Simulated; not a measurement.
# ZnSe (Stilleite): converging an optical spectrum

Which mesh, basis and number of bands does the spectrum of ZnSe (Stilleite) need?

Calculated with an electronic-structure code; DFT, PBE, plane-wave PAW, default files, scalar-relativistic, independent-particle optical response without local fields.

### 1. Starting point

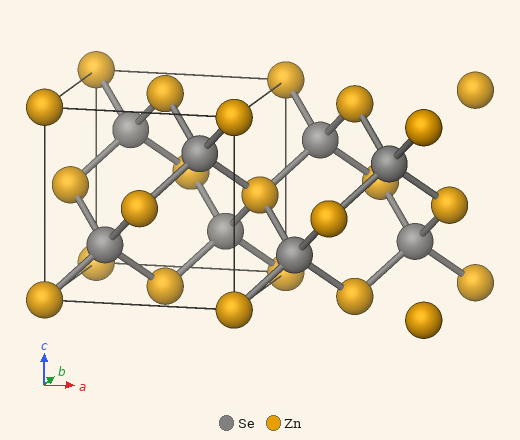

Start, viewed slightly off an axis; selenium grey, zinc orange. 2×1×1 cells are drawn. This picture shows the conventional cell, with its axes. Bonds to atoms that aren't drawn are left out. Some periodic images of atoms are drawn too.

### 2. Ground state and bands

First the ground state: is it a metal or has it a gap?

The input, input.yaml:

```yaml
crystal:
  lattice:
    - [0.0, 2.8338, 2.8338]
    - [2.8338, 0.0, 2.8338]
    - [2.8338, 2.8338, 0.0]
  atoms:
    - { symbol: Se, position: [0.75, 0.75, 0.75] }
    - { symbol: Zn, position: [0.0, 0.0, 0.0] }
kpoints:
  mp_grid: { grid: [7, 7, 7] }
  band_path:
    path:
      - [[0.0, 0.0, 0.0], [0.5, 0.0, 0.5], [0.5, 0.25, 0.75], [0.375, 0.375, 0.75], [0.0, 0.0, 0.0], [0.5, 0.5, 0.5], [0.625, 0.25, 0.625], [0.5, 0.25, 0.75], [0.5, 0.5, 0.5], [0.375, 0.375, 0.75]]
      - [[0.625, 0.25, 0.625], [0.5, 0.0, 0.5]]
    npoints: 5
scf:
  occupations: { method: fermi_dirac, width: 0.05 }
  n_extra_bands: 6
hamiltonian:
  xc: pbe
  pseudopotentials: { kind: paw }
output:
  forces: true
  stress: true
  populations: true
  write_bands: true
```

The run is started by

```bash
dft run input.yaml --threads 4 --pin off --max-ram 8192MiB --backend cpu --events-out ev --progress --plain --runs-dir out
```

The log of the run:

```text
[...]
Crystal: 2 atoms, lattice volume = 45.513 Å³
Basis set: ecut = 420 eV, 893 PW (Γ), exchange–correlation on 54×54×54 points (8 copies of the dense FFT grid, shifted against one another)
Bands: 20, of which v1, the nominal top of the filled ones, is band 14 counted from 1 (13 counted from 0)
[...]
Space group: F-43m (ITA 216), of the structure as read, at distance tolerance 3.6e-5 Å
k-points: 20 of 343 (time reversal used)
[...]
preconditioner: auto → none  [insulator: Δε(μ)=1.281 eV  Ē_g=13.616 eV  σ=0.050 eV  W_gap=1.00  n_scr=14 (ndim 8)  ℏωp=23.4 eV  f_vac=0.121  D(μ)=0.00/eV (n_scr^D=0)  ε∞_Penn≈3.9]
[...]
SCF 1 converged in 6 iterations: F = -8789.524968 eV  dr2 = 4.56e-9
[...]
SCF converged after 6 iterations
Free energy (F): -8789.524968 eV
[...]
Fermi energy:    7.453785 eV
[...]
```

Elapsed: 1.9 s, on 4 threads of Arm Neoverse V1, shared host; peak memory 0.27 GiB.

There is a gap, 1.29 eV on the path, so no carriers' term is needed. The cell is left with a pressure of 2.1 GPa, as it stands unrelaxed at this level.

### 3. Spectrum

The spectrum is a sum over vertical transitions between filled and empty bands at the fixed density, so many empty bands are needed.

input.yaml, the sections that differ from step 2:

```yaml
kpoints:
  mp_grid: { grid: [7, 7, 7] }
scf:
  occupations: { method: fixed }
output:
  optics:
    e_range: [0, 15]
    de: 0.05
    sigma: 0.15
    nscf_kmesh: { grid: [10, 10, 10] }
    bands: { spectra_wanted_up_to: 15 }
# crystal, hamiltonian: as in step 2
```

The log of the run:

```text
[...]
Crystal: 2 atoms, lattice volume = 45.513 Å³
Basis set: ecut = 420 eV, 893 PW (Γ)
Bands: 18, of which v1, the nominal top of the filled ones, is band 14 counted from 1 (13 counted from 0)
[...]
k-points: 20 of 343 (time reversal used)
[...]
SCF 1 converged in 9 iterations: F = -8789.524996 eV  dr2 = 3.36e-13
[...]
SCF converged after 9 iterations
Free energy (F): -8789.524996 eV
[...]
Fermi energy:    6.779393 eV
[...]
(head of the table of spectra)
# eps_inf(xx yy zz) = 7.656844 7.656844 7.656844
# eps_inf_bands = all
# eps_inf_summed_bands(xx yy zz) = 7.577006 7.577006 7.577006
# eps_inf_completed(xx yy zz) = 7.656844 7.656844 7.656844
# k_sum = mesh_cells
# eps2_relative_error = 0.0010
# eps_inf_relative_error = 0.0037
# f_sum_n_eff(xx yy zz) = 9.765060 9.765060 9.765060 of n_electrons = 28.000000
# f_sum_n_eff_momentum_only(xx yy zz) = 8.637594 8.637594 8.637594
# n_bands = 31
# n_bands_set_by = photon_energy
# valid_up_to_ev = 23.689522
# evaluated_top_ev = 76.400000
# all_electron_strengths = true
# band_completion = completed
# lanczos_steps = 8
# wanted_up_to_ev = 15.000000
# change_inside_cells = 0.0002 (estimated)
```

Wall time 11 s (4 threads); peak memory 0.56 GiB.

The Im ε, any direction has structure finer than the step of the table below, so its rows give means over 1 eV, whole bins alone (the curve runs from 0 to 15 eV). Peaks (eV: height): 5.4: 21.1, 7.0: 9.48.

Table of Im ε, any direction by photon energy; means over each step:

```csv
photon energy (eV),"Im ε, any direction"
1,0.142
2,1.36
3,3.52
4,7.02
5,10.7
6,9.86
7,7.81
8,5.07
9,2.79
10,2.22
11,1.46
12,1.18
13,0.882
14,0.604
```

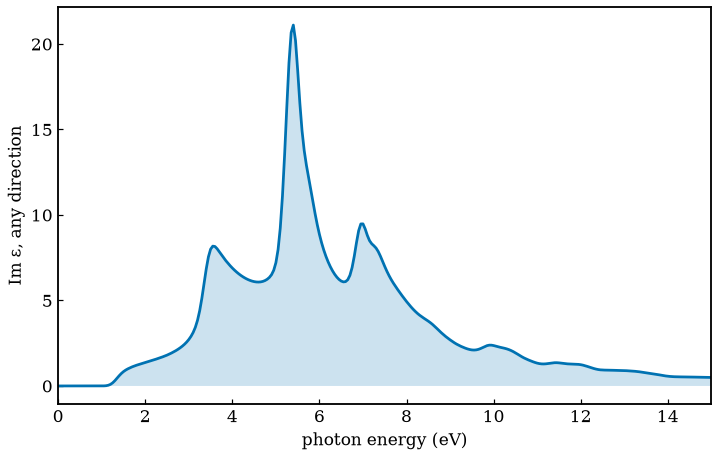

Im ε, any direction, plotted against photon energy.

### 4. K-mesh of the sum at mesh points

A plain sum over mesh points converges slowly, because sharp features of the joint density of states are sampled at few places.

Changes to input.yaml since step 3:

```diff
@@ -20,3 +20,4 @@
     sigma: 0.15
-    nscf_kmesh: { grid: [10, 10, 10] }
+    nscf_kmesh: { grid: [4, 4, 4] }
+    kdotp_interpolation: "off"
     bands: { spectra_wanted_up_to: 15 }
```

The other runs of the series differ from it in this setting alone.

```csv
k-mesh of the sum at mesh points,"electronic dielectric constant ε∞, mean over x, y and z (by symmetry where fewer were run)",against the last (%),curve against the last (%),time,memory (GiB)
4×4×4,14.4,+87.92,118.4,2 s,0.26
6×6×6,9.358,+22.09,56.2,2.5 s,0.27
7×7×7,8.6,+12.20,48.8,2.8 s,0.29
10×10×10,7.861,+2.55,29.9,4.3 s,0.32
13×13×13,7.712,+0.62,17.0,6.6 s,0.39
18×18×18,7.665,+0.00,0.0,13 s,0.56
```

The curve's departure is the area between Im ε of a run and of the last, over the area under the last, as far as both reach. Times are for 4 threads of Arm Neoverse V1, shared host.

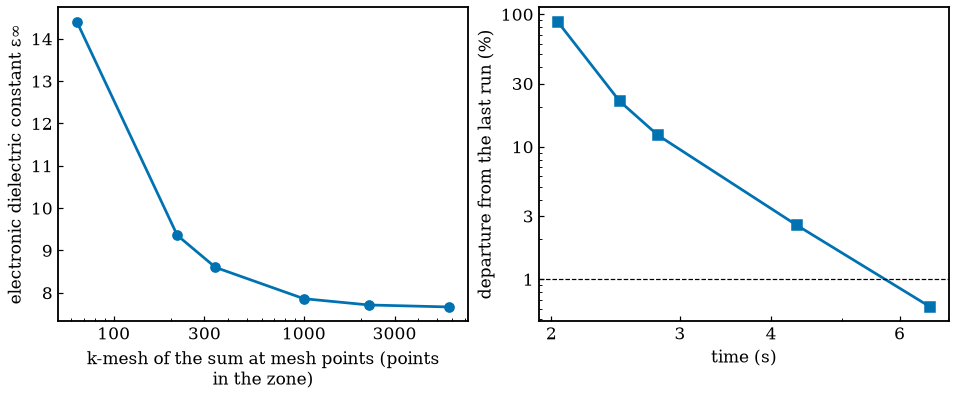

The result against the k-mesh of the sum at mesh points, and its departure from the last run against time; the dashed line marks 1 %.

The Im ε has structure finer than the step of the table below, so its rows give means over 1 eV, whole bins alone (the curve runs from 0 to 15 eV). Peaks (eV: height): 4×4×4 1.3: 40.5, 3.2: 45.6, 5.3: 54.8, 6.9: 15.9, 8.2: 8.14; 10×10×10 1.3: 2.59, 2.1: 4.35, 3.5: 8.58, 4.2: 10.7, 5.2: 16.7, 6.0: 14.7, 7.2: 9.47; 18×18×18 3.7: 9.00, 5.3: 20.3, 7.0: 9.98.

The runs together. The Im ε by photon energy; means over each step:

```csv
photon energy (eV),4×4×4,10×10×10,18×18×18
1,10.6,0.677,0.141
2,0.267,1.21,1.43
3,14.9,3.82,3.42
4,1.17,6.90,7.02
5,22.1,10.3,10.7
6,3.87,10.8,10.1
7,7.02,6.86,7.72
8,4.03,5.28,4.98
9,1.84,2.82,2.79
10,3.30,2.18,2.25
11,2.36,1.49,1.46
12,0.711,1.22,1.17
13,0.664,0.880,0.883
14,0.785,0.577,0.599
```

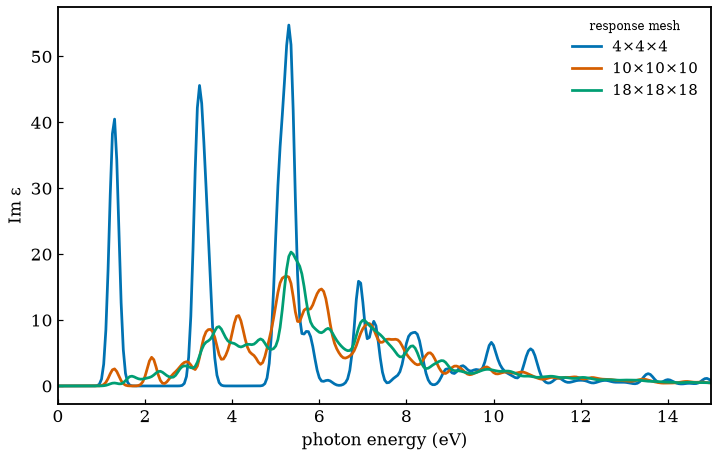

Im ε, plotted against photon energy.

From 13×13×13 on, the result stays within 1 % of the last run, at 50 % of its time. The curve still moves by 17 % between the last two runs.

### 5. K-mesh with k·p interpolation

Interpolation inside the mesh's cells should converge on much coarser meshes.

Changes to input.yaml since step 4:

```diff
@@ -21,3 +21,2 @@
     nscf_kmesh: { grid: [4, 4, 4] }
-    kdotp_interpolation: "off"
     bands: { spectra_wanted_up_to: 15 }
```

The other runs of the series differ from it in this setting alone.

```csv
k-mesh with k·p interpolation,"electronic dielectric constant ε∞, mean over x, y and z (by symmetry where fewer were run)",against the last (%),main peak (eV),curve against the last (%),time,memory (GiB)
4×4×4,7.659,+0.02,5.39,0.4,2.7 s,0.44
6×6×6,7.658,+0.00,5.39,0.1,4.1 s,0.48
8×8×8,7.657,-0.00,5.39,0.1,6.8 s,0.53
10×10×10,7.657,-0.01,5.39,0.0,11 s,0.56
14×14×14,7.657,+0.00,5.39,0.0,15 s,0.77
```

Times are for 4 threads of Arm Neoverse V1, shared host.

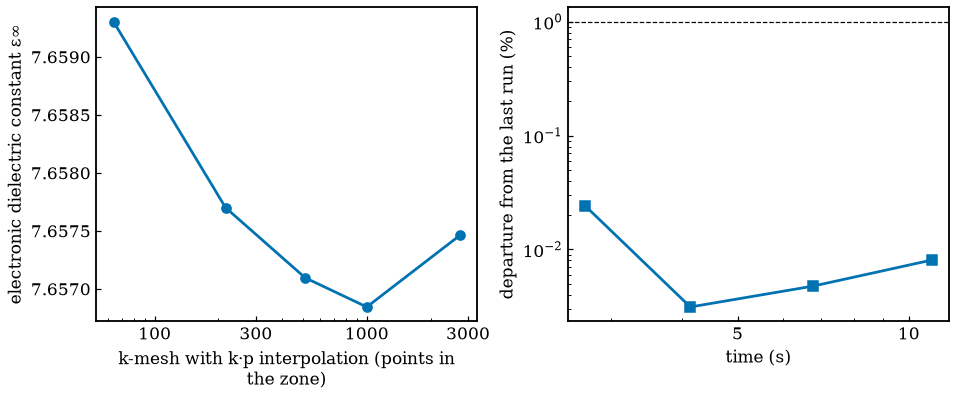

The result against the k-mesh with k·p interpolation, and its departure from the last run against time; the dashed line marks 1 %.

The Im ε has structure finer than the step of the table below, so its rows give means over 1 eV, whole bins alone (the curve runs from 0 to 15 eV). Peaks (eV: height): 4×4×4 5.4: 21.0, 7.0: 9.50; 8×8×8 5.4: 21.1, 7.0: 9.48; 14×14×14 5.4: 21.1, 7.0: 9.48.

The runs together. Im ε against photon energy; means over each step:

```csv
photon energy (eV),4×4×4,8×8×8,14×14×14
1,0.149,0.142,0.142
2,1.36,1.36,1.36
3,3.52,3.52,3.52
4,7.02,7.03,7.02
5,10.7,10.7,10.7
6,9.87,9.86,9.86
7,7.82,7.81,7.81
8,5.08,5.08,5.07
9,2.79,2.79,2.79
10,2.22,2.22,2.22
11,1.46,1.46,1.46
12,1.18,1.18,1.18
13,0.883,0.882,0.882
14,0.606,0.604,0.604
```

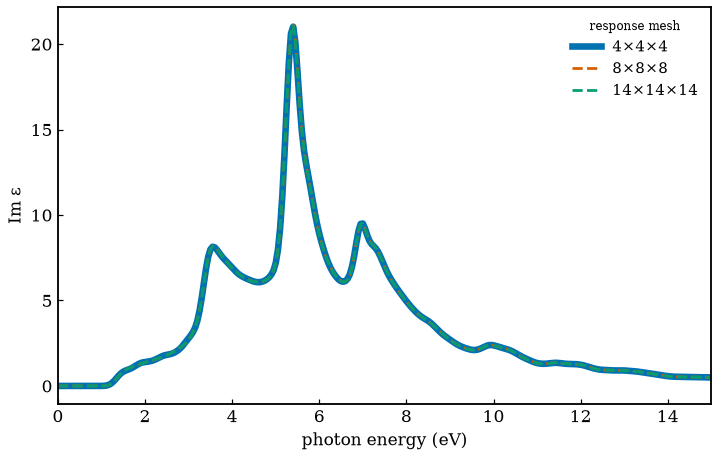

Im ε, plotted against photon energy.

Even the cheapest run, 4×4×4, lies within 1 % of the last. The whole curve is within 5 % from 4×4×4 on.

### 6. Number of bands

Each empty band adds transitions at higher energy and a little to the static response.

Changes to input.yaml since step 5:

```diff
@@ -20,3 +20,3 @@
     sigma: 0.15
-    nscf_kmesh: { grid: [4, 4, 4] }
-    bands: { spectra_wanted_up_to: 15 }
+    nscf_kmesh: { grid: [10, 10, 10] }
+    bands: { spectra_wanted_up_to: 6 }
```

The other runs of the series differ from it in this setting alone.

```csv
number of bands,ε∞ from the summed bands alone,against the last (%),main peak (eV),time,memory (GiB)
21 bands,7.497,-1.65,5.39,7.4 s,0.53
25 bands,7.55,-0.96,5.39,8.7 s,0.55
31 bands,7.577,-0.61,5.39,11 s,0.56
45 bands,7.605,-0.24,5.39,14 s,0.62
65 bands,7.623,+0.00,5.39,21 s,0.72
```

Times are for 4 threads of Arm Neoverse V1, shared host.

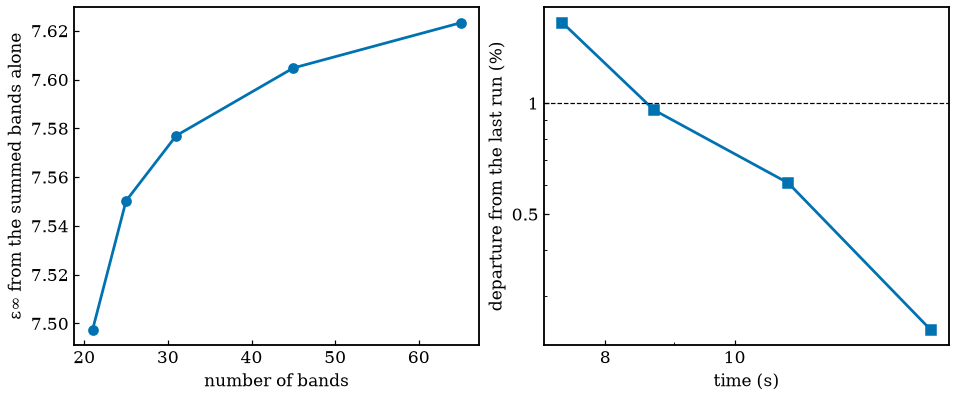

The result against the number of bands, and its departure from the last run against time; the dashed line marks 1 %.

The Im ε, 21 bands = 31 bands = 65 bands has structure finer than the step of the table below, so its rows give means over 0.5 eV, whole bins alone (the curve runs from 0 to 6.25 eV). Peaks (eV: height): 5.40: 21.1.

The runs together. Im ε, 21 bands = 31 bands = 65 bands against photon energy; means over each step:

```csv
photon energy (eV),"Im ε, 21 bands = 31 bands = 65 bands"
0.5,0
1.0,0.0243
1.5,0.771
2.0,1.37
2.5,1.82
3.0,2.89
3.5,7.18
4.0,6.94
4.5,6.16
5.0,8.61
5.5,17.2
6.0,9.14
```

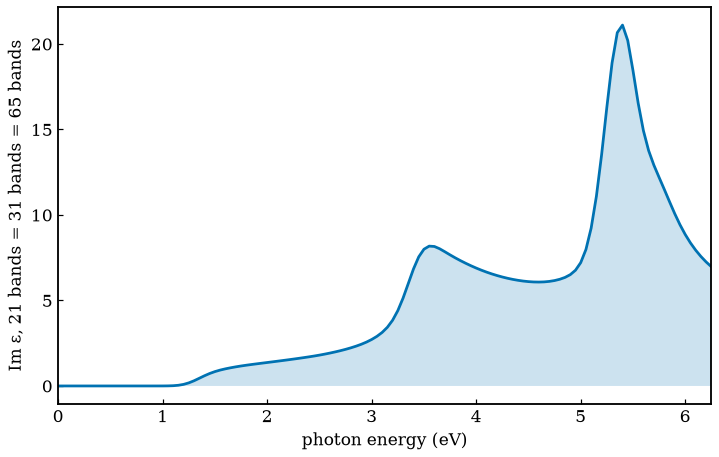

Im ε, 21 bands = 31 bands = 65 bands, plotted against photon energy.

From 25 bands on, the result stays within 1 % of the last run, at 42 % of its time. With the program's estimate for the higher bands added, the runs give 7.657 to 7.659, so the estimate removes most of this error.

### 7. Basis size

The basis has to describe filled and empty states alike.

Changes to input.yaml since step 6:

```diff
@@ -15,2 +15,4 @@
   pseudopotentials: { kind: paw }
+basis:
+  ecutwfc: 230.0
 output:
@@ -21,2 +23,2 @@
     nscf_kmesh: { grid: [10, 10, 10] }
-    bands: { spectra_wanted_up_to: 6 }
+    bands: { spectra_wanted_up_to: 15 }
```

The other runs of the series differ from it in this setting alone.

```csv
basis size,"electronic dielectric constant ε∞, mean over x, y and z (by symmetry where fewer were run)",against the last (%),main peak (eV),curve against the last (%),time,memory (GiB)
230 eV,7.422,-3.05,5.48,10.7,7.4 s,0.54
290 eV,7.599,-0.73,5.41,2.3,8.4 s,0.56
360 eV,7.655,-0.00,5.39,0.2,9.6 s,0.56
420 eV,7.657,+0.02,5.39,0.0,11 s,0.56
520 eV,7.655,-0.00,5.39,0.0,13 s,0.63
670 eV,7.655,+0.00,5.39,0.0,16 s,0.68
```

Times are for 4 threads of Arm Neoverse V1, shared host.

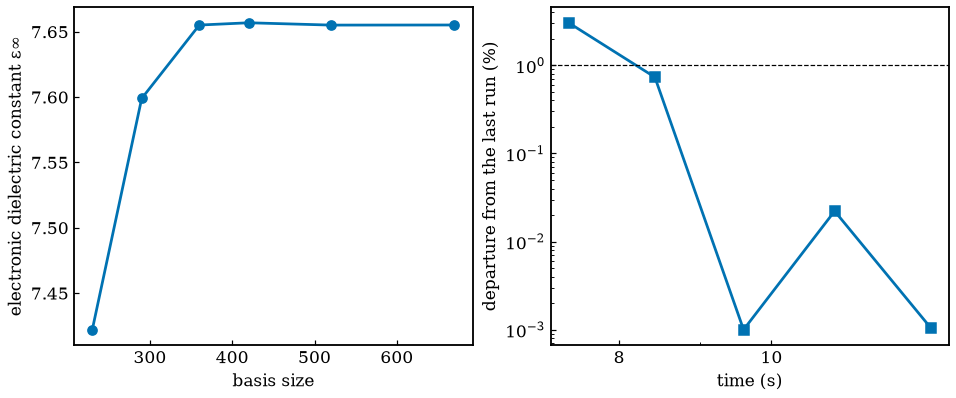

The result against the basis size, and its departure from the last run against time; the dashed line marks 1 %.

From 290 eV on, the result stays within 1 % of the last run, at 52 % of its time. The whole curve is within 5 % from 290 eV on.

### 8. K-mesh of the static perturbation run

This series holds local fields and the functional's kernel, unlike the sums above. Perturbation theory needs no empty bands, but the field response converges with the mesh more slowly than the energy.

input.yaml, the sections that differ from step 7:

```yaml
kpoints:
  mp_grid: { grid: [4, 4, 4] }
dielectric:
  field_mesh: kpoints
# crystal, scf, hamiltonian: as in step 7
# basis: removed
# output: removed
```

The other runs of the series differ from it in this setting alone.

```csv
k-mesh of the static perturbation run,"electronic dielectric constant ε∞, mean over x, y and z (by symmetry where fewer were run)",against the last (%),time,memory (GiB)
4×4×4,6.435,-10.23,2 s,0.3
5×5×5,6.745,-5.92,2.9 s,0.33
7×7×7,7.051,-1.64,6 s,0.4
9×9×9,7.169,+0.00,11 s,0.56
```

Times are for 4 threads of Arm Neoverse V1, shared host.

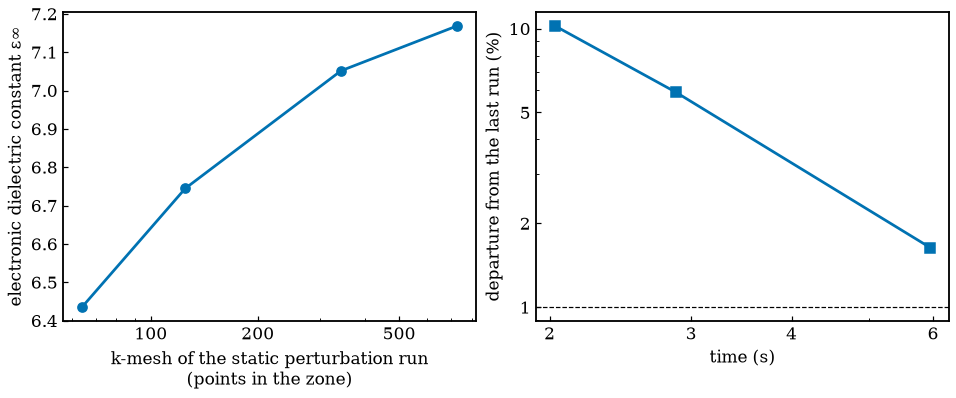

The result against the k-mesh of the static perturbation run, and its departure from the last run against time; the dashed line marks 1 %.

The last two runs still differ by 1.6 %, so the k-mesh of the static perturbation run isn't converged to 1 % within this series.

### 9. Outcome

```
k-mesh of the sum at mesh points      : 13×13×13 (7.712, 6.6 s)
k-mesh with k·p interpolation         : 4×4×4 (7.659, 2.7 s)
number of bands                       : 25 bands (7.550, 8.7 s)
basis size                            : 290 eV (7.599, 8.4 s)
k-mesh of the static perturbation run : not converged (7.169, 11 s)
```

In words: Settings that hold the static response within 1 %: k-mesh of the sum at mesh points: 13×13×13; basis size: 290 eV; number of bands (summed bands alone): 25 bands; k-mesh with k·p interpolation: 4×4×4. Not converged here: k-mesh of the static perturbation run. The static response is most sensitive to the k-mesh of the sum at mesh points, where the cheapest run is off by 87.9 %. For the whole curve within 5 %: k-mesh with k·p interpolation: 4×4×4; basis size: 290 eV. Converging each setting alone doesn't prove that they hold together. Convergence concerns the numerics only. In the base spectrum excitons and phonon-assisted transitions are missing, and so are local fields; PBE gaps are as a rule too small, which pulls the onset down and ε∞ up. In the base run ε includes the program's bounded estimate of what the bands above those summed add.

[Logs are printed without paths, hosts, clocks, repeated set-up lines and the standing remarks that a program may print on its own settings, such as how far it seeks lower states.]

[Hosts, paths, dates, database ids (printed as entryN), source tags and the programs' standing remarks are cut or masked in the printed files.]
